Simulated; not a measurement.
**Al2O3: a two-dimensional strain map**

The task, for Al2O3: map the energy over biaxial and axial strain.

Program: an electronic-structure code. Level of theory: DFT PBEsol, scalar-relativistic, plane waves, PAW. These are calculated values, not measurements.

**1. The starting structure**

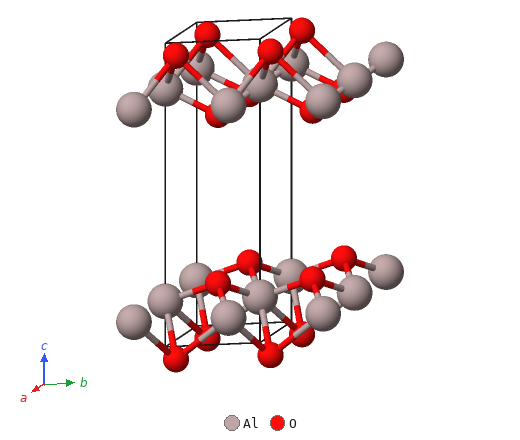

Start, viewed slightly off an axis; aluminium light grey, oxygen red. 2×2×1 cells are drawn. Atoms on the faces are drawn again on the opposite ones.

Structure file:

```
Al O
1.0
     2.88432    0.00000    0.00000
    -1.44216    2.49790    0.00000
     0.00000    0.00000    9.33675
Al O
2 3
Cartesian
  0.0000 0.0000 1.4004
  0.0000 0.0000 7.9363
  0.0000 1.6653 2.0757
  1.4422 0.8326 0.0000
  0.0000 1.6653 7.2610
```

It goes back to an entry of the Materials Project, which need not be the stable form.

The cell is taken as given, not relaxed at this level.

**2. Zero of energy**

Reference values: F = -2738.2455 eV; pressure -2.93 GPa; largest force 0.125 eV/Å; gap on the mesh 4.75 eV. It was computed beforehand with the settings of the runs below.

**3. Next: a two-dimensional strain map**

The cell is strained by p along both x and y and by q along z, with fractional coordinates fixed.

**4. p = -0.030, q = -0.030**

input.yaml

```yaml
crystal:
  lattice:
    - [2.7977951999, 0.0, 0.0]
    - [-1.3988976, 2.4229617176, 0.0]
    - [0.0, 0.0, 9.0566518262]
  atoms:
    - { symbol: Al, position: [0.0, 0.0, 0.14999233] }
    - { symbol: Al, position: [0.0, 0.0, 0.85000767] }
    - { symbol: O, position: [0.3333333333, 0.6666666667, 0.22231692] }
    - { symbol: O, position: [0.6666666667, 0.3333333333, 0.0] }
    - { symbol: O, position: [0.3333333333, 0.6666666667, 0.77768308] }
basis:
  ecutwfc: 420
kpoints:
  mp_grid: { grid: [9, 9, 4] }
hamiltonian:
  xc: pbesol
scf:
  occupations: { method: gaussian, width: 0.05 }
output:
  forces: true
  stress: true
  eigenvalues: true
```

Log:

```text
Warning: RAYON_NUM_THREADS=1 ignored (pool sized by the plan → 1); use --threads N
Engine: dft, x86_64-unknown-linux-gnu
Pseudopotentials: kind: paw
Pseudopotential: Al, paw, valence charge 3, recommended cutoff 420 eV (normal), Al.paw
Pseudopotential: O, paw, valence charge 6, recommended cutoff 420 eV (normal), O.paw
Functional definition: PBEsol
  exchange = pbesol_x
  correlation = pbesol_c
Crystal: 5 atoms, lattice volume = 61.395 Å³
Basis set: ecut = 420 eV, 1207 PW (Γ), exchange–correlation on 40×40×128 points (8 copies of the dense FFT grid, shifted against one another)
Bands: 17, of which v1, the nominal top of the filled ones, is band 12 counted from 1 (11 counted from 0)
Symmetry: 12 space group operations
Space group: P-6m2 (ITA 187), of the structure as read, at distance tolerance 3.9e-5 Å
k-points: 36 of 324 (time reversal used)
Non-local potential: Al, projectors of the file, l = 0: 2, l = 1: 2, l = 2: 1
Non-local potential: O, projectors of the file, l = 0: 2, l = 1: 2, l = 2: 1
PAW form: soft (Blöchl's): semilocal exchange-correlation on the pseudo side does not see the compensation charge
PAW frozen core: Al, regenerated for the run's functional, and the local potential with it (the file was generated under x = pbe(κ = 0.804, μ = 0.2195149727645171), c = pbe(β = 0.06672455060314922))
PAW frozen core: O, regenerated for the run's functional, and the local potential with it (the file was generated under x = pbe(κ = 0.804, μ = 0.2195149727645171), c = pbe(β = 0.06672455060314922))
PAW one-centre angular grid: Al, 110 points (default); XC on 64 Gauss nodes
PAW one-centre angular grid: O, 110 points (default); XC on 64 Gauss nodes
Initial density: superposition of atomic densities (neutral atoms: chi_scale 0, normalization atom), corrected by the library's trained network
Initial wavefunctions: pseudopotential atomic-orbital guess
Functional: x = pbesol(κ = 0.804, μ = 0.12345679012345678), c = pbesol(β = 0.046)
SCF iter   1: F=—  HF=-2738.124180 eV  |F-HF|=—  |Δ(HF+E_count)|=         —  Δρ=1.35e-2  dr2=9.03e-2  ethr=1.77e-3  ⟨swp⟩=8.3  Hψ=4394  notcnv=0
preconditioner: auto → none  [insulator: Δε(μ)=5.501 eV  Ē_g=16.698 eV  σ=0.050 eV  W_gap=1.00  n_scr=6 (ndim 8)  ℏωp=23.2 eV  f_vac=0.278  D(μ)=0.00/eV (n_scr^D=0)  ε∞_Penn≈2.9]
SCF iter   2: F=—  HF=-2738.102238 eV  |F-HF|=—  |Δ(HF+E_count)|=   2.19e-2  Δρ=5.63e-3  dr2=1.33e-2  ethr=3.76e-4  ⟨swp⟩=3.4  Hψ=1620  notcnv=0  defer=36
SCF iter   3: F=—  HF=-2738.099163 eV  |F-HF|=—  |Δ(HF+E_count)|=   3.07e-3  Δρ=1.06e-3  dr2=5.18e-4  ethr=5.55e-5  ⟨swp⟩=2.9  Hψ=1163  notcnv=0
automatic band count: iteration 3 solves 16 bands in place of 17: the levels show a gap, and the empty bands left out lie too high to hold charge; the band table lists the bands solved (type scf.n_extra_bands for more)
SCF iter   4: F=—  HF=-2738.099410 eV  |F-HF|=—  |Δ(HF+E_count)|=   2.48e-4  Δρ=5.68e-4  dr2=1.27e-4  ethr=2.16e-6  ⟨swp⟩=3.4  Hψ=1300  notcnv=0
SCF iter   5: F=—  HF=-2738.099347 eV  |F-HF|=—  |Δ(HF+E_count)|=   6.32e-5  Δρ=1.40e-4  dr2=4.78e-6  ethr=5.31e-7  ⟨swp⟩=2.6  Hψ=1097  notcnv=0
SCF iter   6: F=—  HF=-2738.099319 eV  |F-HF|=—  |Δ(HF+E_count)|=   2.82e-5  Δρ=3.47e-5  dr2=2.72e-7  ethr=1.99e-8  ⟨swp⟩=2.6  Hψ=1085  notcnv=0
SCF iter   7: F=-2738.099319 eV  HF=-2738.099319 eV  |F-HF|=2.01e-9  |Δ(HF+E_count)|=   2.10e-7  Δρ=5.75e-6  dr2=1.40e-8  ethr=4.17e-10  ⟨swp⟩=8.8  Hψ=3169  notcnv=0
SCF 1 converged in 7 iterations: F = -2738.099319 eV  dr2 = 1.40e-8
SCF converged after 7 iterations
Free energy (F): -2738.099319 eV
Harris-Foulkes:  -2738.099319 eV  (|F-HF|=2.01e-9)
Internal energy: -2738.099319 eV  (E = F + TS)
E sigma→0 (E₀):  -2738.099319 eV
Fermi energy:    5.336794 eV
--- Per-component energies (eV) ---
  E_band       = -90.933113
  E_kinetic    = 592.851917
  E_local      = -2590.212071  (includes V_loc(G=0)·N_el)
  E_nonlocal   = 165.362175
  E_hartree    = 1102.864492
  E_xc         = -303.633382
  E_vxc        = -346.966279  (∫ρ·V_xc dr)
  E_paw        = -1369.562423  (= ΣΔE_a)
  E_vpaw       = -117.711230  (= ΣTr[D̂ρ^β])
  E_aug_tail   = 0.007559  (compensation charges beyond the density's cutoff)
  E_ewald      = -335.921728
  E_core_change = 0.144142  (= ΣΔE_core)
  E_smearing   = -0.000000  (= −TS)
  E_closure    = -0.000000  (closes the sum)
  Σ components = -2738.099319   (vs F -2738.099319, Δ=0.00e0)
--- Forces (eV/Å), atoms counted from 1 ---
  atom   1  Al    -0.00000000    -0.00000000    -0.46352373
  atom   2  Al    -0.00000000    -0.00000000     0.46352373
  atom   3  O     -0.00000000     0.00000000     1.06272500
  atom   4  O     -0.00000000     0.00000000     0.00000000
  atom   5  O     -0.00000000     0.00000000    -1.06272500
  max |Σ_I F_I| component: 1.48e-16 eV/Å
--- Stress (GPa, compression-positive) ---
       14.071759       0.000000      -0.000000
        0.000000      14.071759       0.000000
       -0.000000       0.000000       7.859646
  P = ⅓ Tr σ = 12.0011 GPa (120.011 kbar)
--- Band table (eV; the first three rows and the last of 36) ---
  k-point 0: bands = ["-16.7362", "-15.4427", "-14.1228", "-2.8283", "0.2966", "0.9482", "0.9482", "1.2766", "1.2766", "1.9804", "1.9804", "2.2528", "8.1136", "10.3914", "11.2591", "12.2262"]
  k-point 1: bands = ["-16.7361", "-15.4429", "-14.1225", "-2.8316", "0.3177", "0.9480", "0.9480", "1.2766", "1.2766", "1.9800", "1.9800", "2.2247", "8.2013", "10.2306", "11.1422", "12.5338"]
  k-point 2: bands = ["-16.7360", "-15.4432", "-14.1223", "-2.8351", "0.3388", "0.9483", "0.9483", "1.2765", "1.2765", "1.9804", "1.9804", "2.1962", "8.3006", "10.0568", "11.0823", "12.8024"]
  k-point 35: bands = ["-14.1813", "-14.0277", "-13.9827", "-3.3222", "-2.9795", "-2.0644", "-1.5897", "-1.5331", "-0.4694", "1.0798", "1.3380", "2.5170", "12.8921", "13.0477", "13.8695", "15.6342"]
```

It took 2.5 s on 1 thread of an x86-64 CPU, shared host; peak memory 0.39 GiB.

**5. Point p = -0.030, q = 0.000**

Changes to input.yaml since step 4:

```diff
@@ -4,3 +4,3 @@
     - [-1.3988976, 2.4229617176, 0.0]
-    - [0.0, 0.0, 9.0566518262]
+    - [0.0, 0.0, 9.33675446]
   atoms:
```

Log:

```text
[... 33 lines left out ...]
SCF 1 converged in 7 iterations: F = -2738.148125 eV  dr2 = 2.08e-8
SCF converged after 7 iterations
Free energy (F): -2738.148125 eV
Harris-Foulkes:  -2738.148125 eV  (|F-HF|=5.54e-9)
Internal energy: -2738.148125 eV  (E = F + TS)
E sigma→0 (E₀):  -2738.148125 eV
Fermi energy:    4.954269 eV
--- Per-component energies (eV) ---
  E_band       = -96.595231
  E_kinetic    = 590.500929
  E_local      = -2664.207241  (includes V_loc(G=0)·N_el)
  E_nonlocal   = 164.932024
  E_hartree    = 1137.801100
  E_xc         = -303.041849
  E_vxc        = -346.209733  (∫ρ·V_xc dr)
  E_paw        = -1369.116591  (= ΣΔE_a)
  E_vpaw       = -117.228716  (= ΣTr[D̂ρ^β])
  E_aug_tail   = 0.007581  (compensation charges beyond the density's cutoff)
  E_ewald      = -295.168220
  E_core_change = 0.144142  (= ΣΔE_core)
  E_smearing   = -0.000000  (= −TS)
  E_closure    = 0.000000  (closes the sum)
  Σ components = -2738.148125   (vs F -2738.148125, Δ=0.00e0)
--- Forces (eV/Å), atoms counted from 1 ---
  atom   1  Al    -0.00000000    -0.00000000    -0.84046166
  atom   2  Al    -0.00000000    -0.00000000     0.84046166
  atom   3  O      0.00000000     0.00000000     0.61715356
  atom   4  O      0.00000000    -0.00000000     0.00000000
  atom   5  O      0.00000000     0.00000000    -0.61715356
  max |Σ_I F_I| component: 2.59e-16 eV/Å
--- Stress (GPa, compression-positive) ---
       12.021342      -0.000000       0.000000
        0.000000      12.021342       0.000000
        0.000000       0.000000       0.506106
  P = ⅓ Tr σ = 8.1829 GPa (81.829 kbar)
--- Band table (eV; the first three rows and the last of 36) ---
  k-point 0: bands = ["-16.7909", "-15.7479", "-14.4230", "-3.1300", "-0.1023", "0.7859", "0.7859", "0.9927", "0.9927", "1.8739", "1.8745", "1.8745", "7.7385", "10.1333", "10.7357", "11.7824"]
  k-point 1: bands = ["-16.7908", "-15.7481", "-14.4229", "-3.1325", "-0.0866", "0.7860", "0.7860", "0.9928", "0.9928", "1.8525", "1.8748", "1.8748", "7.8182", "9.8985", "10.7639", "12.0105"]
  k-point 2: bands = ["-16.7908", "-15.7482", "-14.4227", "-3.1353", "-0.0706", "0.7862", "0.7862", "0.9929", "0.9929", "1.8303", "1.8750", "1.8750", "7.9079", "9.6927", "10.7767", "12.2271"]
  k-point 35: bands = ["-14.3320", "-14.2988", "-14.1970", "-3.3227", "-3.1410", "-2.0760", "-1.9009", "-1.8748", "-0.7615", "0.7517", "0.9864", "2.1299", "12.1490", "12.8127", "13.0791", "14.9775"]
```

Wall time 2.8 s (1 thread of an x86-64 CPU, shared host); peak memory 0.39 GiB.

**6. At p = -0.030, q = 0.030**

Changes to input.yaml since step 5:

```diff
@@ -4,3 +4,3 @@
     - [-1.3988976, 2.4229617176, 0.0]
-    - [0.0, 0.0, 9.33675446]
+    - [0.0, 0.0, 9.6168570938]
   atoms:
```

Log:

```text
Warning: RAYON_NUM_THREADS=1 ignored (pool sized by the plan → 1); use --threads N
[... 7 set-up lines as earlier in the session ...]
Crystal: 5 atoms, lattice volume = 65.192 Å³
Basis set: ecut = 420 eV, 1293 PW (Γ), exchange–correlation on 40×40×144 points (8 copies of the dense FFT grid, shifted against one another)
Bands: 17, of which v1, the nominal top of the filled ones, is band 12 counted from 1 (11 counted from 0)
[... 1 set-up line as earlier in the session ...]
Space group: P-6m2 (ITA 187), of the structure as read, at distance tolerance 4.0e-5 Å
k-points: 36 of 324 (time reversal used)
[... 10 set-up lines as earlier in the session ...]
SCF iter   1: F=—  HF=-2738.139051 eV  |F-HF|=—  |Δ(HF+E_count)|=         —  Δρ=1.32e-2  dr2=9.10e-2  ethr=1.77e-3  ⟨swp⟩=8.1  Hψ=4336  notcnv=0
preconditioner: auto → none  [insulator: Δε(μ)=5.318 eV  Ē_g=16.232 eV  σ=0.050 eV  W_gap=1.00  n_scr=6 (ndim 8)  ℏωp=22.5 eV  f_vac=0.293  D(μ)=0.00/eV (n_scr^D=0)  ε∞_Penn≈2.9]
SCF iter   2: F=—  HF=-2738.116408 eV  |F-HF|=—  |Δ(HF+E_count)|=   2.26e-2  Δρ=5.71e-3  dr2=1.44e-2  ethr=3.79e-4  ⟨swp⟩=2.7  Hψ=1424  notcnv=0  defer=36
SCF iter   3: F=—  HF=-2738.112993 eV  |F-HF|=—  |Δ(HF+E_count)|=   3.41e-3  Δρ=1.02e-3  dr2=5.77e-4  ethr=6.00e-5  ⟨swp⟩=2.2  Hψ=1092  notcnv=0
automatic band count: iteration 3 solves 16 bands in place of 17: the levels show a gap, and the empty bands left out lie too high to hold charge; the band table lists the bands solved (type scf.n_extra_bands for more)
SCF iter   4: F=—  HF=-2738.113923 eV  |F-HF|=—  |Δ(HF+E_count)|=   9.30e-4  Δρ=5.38e-4  dr2=1.51e-4  ethr=2.40e-6  ⟨swp⟩=3.7  Hψ=1436  notcnv=0
SCF iter   5: F=—  HF=-2738.114401 eV  |F-HF|=—  |Δ(HF+E_count)|=   4.78e-4  Δρ=1.39e-4  dr2=8.61e-6  ethr=6.31e-7  ⟨swp⟩=2.9  Hψ=1153  notcnv=0
SCF iter   6: F=—  HF=-2738.114385 eV  |F-HF|=—  |Δ(HF+E_count)|=   1.66e-5  Δρ=3.46e-5  dr2=4.18e-7  ethr=3.59e-8  ⟨swp⟩=2.2  Hψ=1019  notcnv=0
SCF iter   7: F=-2738.114385 eV  HF=-2738.114385 eV  |F-HF|=2.10e-8  |Δ(HF+E_count)|=   1.61e-7  Δρ=7.30e-6  dr2=2.71e-8  ethr=4.17e-10  ⟨swp⟩=8.4  Hψ=3207  notcnv=0
SCF 1 converged in 7 iterations: F = -2738.114385 eV  dr2 = 2.71e-8
SCF converged after 7 iterations
Free energy (F): -2738.114385 eV
Harris-Foulkes:  -2738.114385 eV  (|F-HF|=2.10e-8)
Internal energy: -2738.114385 eV  (E = F + TS)
E sigma→0 (E₀):  -2738.114385 eV
Fermi energy:    4.583783 eV
--- Per-component energies (eV) ---
  E_band       = -101.825760
  E_kinetic    = 588.260041
  E_local      = -2737.795640  (includes V_loc(G=0)·N_el)
  E_nonlocal   = 164.538234
  E_hartree    = 1172.696393
  E_xc         = -302.470999
  E_vxc        = -345.478086  (∫ρ·V_xc dr)
  E_paw        = -1368.684265  (= ΣΔE_a)
  E_vpaw       = -116.759143  (= ΣTr[D̂ρ^β])
  E_aug_tail   = 0.007499  (compensation charges beyond the density's cutoff)
  E_ewald      = -254.809789
  E_core_change = 0.144142  (= ΣΔE_core)
  E_smearing   = -0.000000  (= −TS)
  E_closure    = 0.000000  (closes the sum)
  Σ components = -2738.114385   (vs F -2738.114385, Δ=0.00e0)
--- Forces (eV/Å), atoms counted from 1 ---
  atom   1  Al    -0.00000000    -0.00000000    -1.14106718
  atom   2  Al    -0.00000000    -0.00000000     1.14106718
  atom   3  O      0.00000000     0.00000000     0.19332289
  atom   4  O     -0.00000000    -0.00000000     0.00000000
  atom   5  O      0.00000000     0.00000000    -0.19332289
  max |Σ_I F_I| component: 2.59e-16 eV/Å
--- Stress (GPa, compression-positive) ---
       10.363719      -0.000000       0.000000
        0.000000      10.363719       0.000000
        0.000000       0.000000      -6.074993
  P = ⅓ Tr σ = 4.8841 GPa (48.841 kbar)
--- Band table (eV; the first three rows and the last of 36) ---
  k-point 0: bands = ["-16.8556", "-16.0387", "-14.6742", "-3.4057", "-0.4917", "0.5951", "0.5951", "0.7246", "0.7246", "1.5136", "1.8290", "1.8290", "7.3374", "9.8920", "10.2264", "11.3911"]
  k-point 1: bands = ["-16.8555", "-16.0388", "-14.6741", "-3.4079", "-0.4798", "0.5949", "0.5949", "0.7247", "0.7247", "1.4970", "1.8291", "1.8291", "7.4069", "9.5607", "10.4305", "11.5323"]
  k-point 2: bands = ["-16.8555", "-16.0389", "-14.6740", "-3.4100", "-0.4682", "0.5952", "0.5952", "0.7249", "0.7249", "1.4800", "1.8296", "1.8296", "7.4843", "9.3387", "10.5156", "11.6835"]
  k-point 35: bands = ["-14.6236", "-14.5990", "-14.1950", "-3.3317", "-3.2954", "-2.1959", "-2.1950", "-2.0728", "-1.0068", "0.4631", "0.6497", "1.7664", "11.4498", "12.3164", "12.5551", "14.1803"]
```

It took 3.3 s on 1 thread of an x86-64 CPU, shared host; peak memory 0.39 GiB.

**7. p = 0.000, q = -0.030**

Changes to input.yaml since step 6:

```diff
@@ -2,5 +2,5 @@
   lattice:
-    - [2.7977951999, 0.0, 0.0]
-    - [-1.3988976, 2.4229617176, 0.0]
-    - [0.0, 0.0, 9.6168570938]
+    - [2.8843249483, 0.0, 0.0]
+    - [-1.4421624742, 2.497898678, 0.0]
+    - [0.0, 0.0, 9.0566518262]
   atoms:
```

Log:

```text
[... 33 lines left out ...]
SCF 1 converged in 7 iterations: F = -2738.231873 eV  dr2 = 1.99e-8
SCF converged after 7 iterations
Free energy (F): -2738.231873 eV
Harris-Foulkes:  -2738.231873 eV  (|F-HF|=1.73e-9)
Internal energy: -2738.231873 eV  (E = F + TS)
E sigma→0 (E₀):  -2738.231873 eV
Fermi energy:    4.551635 eV
--- Per-component energies (eV) ---
  E_band       = -97.653200
  E_kinetic    = 585.657545
  E_local      = -2520.436460  (includes V_loc(G=0)·N_el)
  E_nonlocal   = 163.802382
  E_hartree    = 1067.011028
  E_xc         = -301.710178
  E_vxc        = -344.543685  (∫ρ·V_xc dr)
  E_paw        = -1368.118641  (= ΣΔE_a)
  E_vpaw       = -116.169794  (= ΣTr[D̂ρ^β])
  E_aug_tail   = 0.007573  (compensation charges beyond the density's cutoff)
  E_ewald      = -364.589264
  E_core_change = 0.144142  (= ΣΔE_core)
  E_smearing   = -0.000000  (= −TS)
  E_closure    = -0.000000  (closes the sum)
  Σ components = -2738.231873   (vs F -2738.231873, Δ=0.00e0)
--- Forces (eV/Å), atoms counted from 1 ---
  atom   1  Al    -0.00000000     0.00000000     0.25529922
  atom   2  Al    -0.00000000     0.00000000    -0.25529922
  atom   3  O      0.00000000     0.00000000     0.26783033
  atom   4  O      0.00000000     0.00000000     0.00000000
  atom   5  O      0.00000000     0.00000000    -0.26783033
  max |Σ_I F_I| component: 7.40e-17 eV/Å
--- Stress (GPa, compression-positive) ---
       -2.220762       0.000000       0.000000
        0.000000      -2.220762       0.000000
        0.000000       0.000000       4.331515
  P = ⅓ Tr σ = -0.0367 GPa (-0.367 kbar)
--- Band table (eV; the first three rows and the last of 36) ---
  k-point 0: bands = ["-16.7414", "-15.4842", "-14.2811", "-2.8792", "0.0518", "0.4835", "0.4835", "0.8347", "0.8347", "1.4318", "1.4318", "1.9346", "6.9070", "9.4782", "10.0374", "11.4218"]
  k-point 1: bands = ["-16.7414", "-15.4845", "-14.2808", "-2.8828", "0.0731", "0.4836", "0.4836", "0.8346", "0.8346", "1.4319", "1.4319", "1.9048", "6.9749", "9.3359", "9.9944", "11.6428"]
  k-point 2: bands = ["-16.7413", "-15.4848", "-14.2806", "-2.8864", "0.0941", "0.4837", "0.4837", "0.8342", "0.8342", "1.4319", "1.4319", "1.8746", "7.0480", "9.1917", "9.9709", "11.8520"]
  k-point 35: bands = ["-14.5050", "-14.2761", "-14.2330", "-3.6537", "-3.1135", "-2.2749", "-1.9084", "-1.6953", "-0.7264", "0.8411", "1.0339", "2.1611", "11.6021", "12.0163", "13.1300", "14.4032"]
```

It took 3 s on 1 thread of an x86-64 CPU, shared host; peak memory 0.39 GiB.

**8. p = 0.000, q = 0.030**

Changes to input.yaml since step 7:

```diff
@@ -4,3 +4,3 @@
     - [-1.4421624742, 2.497898678, 0.0]
-    - [0.0, 0.0, 9.0566518262]
+    - [0.0, 0.0, 9.6168570938]
   atoms:
```

Log:

```text
[... 33 lines left out ...]
SCF 1 converged in 7 iterations: F = -2738.183372 eV  dr2 = 3.68e-8
SCF converged after 7 iterations
Free energy (F): -2738.183372 eV
Harris-Foulkes:  -2738.183372 eV  (|F-HF|=2.63e-8)
Internal energy: -2738.183372 eV  (E = F + TS)
E sigma→0 (E₀):  -2738.183372 eV
Fermi energy:    3.853698 eV
--- Per-component energies (eV) ---
  E_band       = -108.228270
  E_kinetic    = 581.437256
  E_local      = -2660.521031  (includes V_loc(G=0)·N_el)
  E_nonlocal   = 163.082014
  E_hartree    = 1133.095932
  E_xc         = -300.602589
  E_vxc        = -343.119440  (∫ρ·V_xc dr)
  E_paw        = -1367.333191  (= ΣΔE_a)
  E_vpaw       = -115.315984  (= ΣTr[D̂ρ^β])
  E_aug_tail   = 0.007450  (compensation charges beyond the density's cutoff)
  E_ewald      = -287.493354
  E_core_change = 0.144142  (= ΣΔE_core)
  E_smearing   = -0.000000  (= −TS)
  E_closure    = -0.000000  (closes the sum)
  Σ components = -2738.183372   (vs F -2738.183372, Δ=0.00e0)
--- Forces (eV/Å), atoms counted from 1 ---
  atom   1  Al    -0.00000000    -0.00000000    -0.41757665
  atom   2  Al     0.00000000    -0.00000000     0.41757665
  atom   3  O      0.00000000     0.00000000    -0.49961224
  atom   4  O     -0.00000000    -0.00000000     0.00000000
  atom   5  O      0.00000000     0.00000000     0.49961224
  max |Σ_I F_I| component: 3.52e-16 eV/Å
--- Stress (GPa, compression-positive) ---
       -4.217079       0.000000       0.000000
        0.000000      -4.217079       0.000000
        0.000000       0.000000      -7.739448
  P = ⅓ Tr σ = -5.3912 GPa (-53.912 kbar)
--- Band table (eV; the first three rows and the last of 36) ---
  k-point 0: bands = ["-16.8615", "-16.0581", "-14.8215", "-3.4442", "-0.6905", "0.1604", "0.1604", "0.2995", "0.2995", "1.2438", "1.2509", "1.2509", "6.2258", "9.0035", "9.0657", "10.6111"]
  k-point 1: bands = ["-16.8615", "-16.0582", "-14.8214", "-3.4458", "-0.6783", "0.1606", "0.1606", "0.2999", "0.2999", "1.2263", "1.2509", "1.2509", "6.2791", "8.6541", "9.3235", "10.7189"]
  k-point 2: bands = ["-16.8614", "-16.0583", "-14.8214", "-3.4480", "-0.6661", "0.1604", "0.1604", "0.3000", "0.3000", "1.2083", "1.2509", "1.2509", "6.3361", "8.4698", "9.4121", "10.8316"]
  k-point 35: bands = ["-14.8493", "-14.8255", "-14.5421", "-3.6637", "-3.4219", "-2.4861", "-2.3296", "-2.2985", "-1.2512", "0.2355", "0.3685", "1.4431", "10.5921", "11.1773", "11.6776", "13.5689"]
```

It took 3.4 s on 1 thread of an x86-64 CPU, shared host; peak memory 0.4 GiB.

[end of part 1 of 2]
